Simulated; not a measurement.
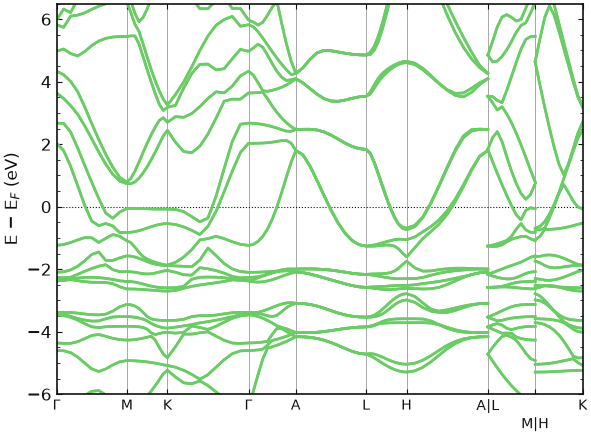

Band structure. Energies are counted from the Fermi level.

System: PtPb, space group P6_3/mmc, 4 atoms in the cell, PtPb type.

Computed with an electronic-structure code: DFT PBE, spin-orbit coupling, plane waves, PAW, 8×8×6 k mesh, 420 eV cutoff.

> Is there a gap at the Fermi level?

A metal: 8 spinor bands cross the Fermi level along this path (the two partners of a degenerate pair count as two).

> Which levels at Γ lie nearest to the Fermi level?

At Γ the nearest levels lie 1.24 eV below and 2.03 eV above the Fermi level.

The cell is at 15 GPa in this functional.

Cost: the PBE single point with spin-orbit coupling behind this (4 atoms in its input) took 63 s on 8 threads of Arm Neoverse V1, with a peak memory of 1.5 GiB. The host was shared, and the program was a development build.
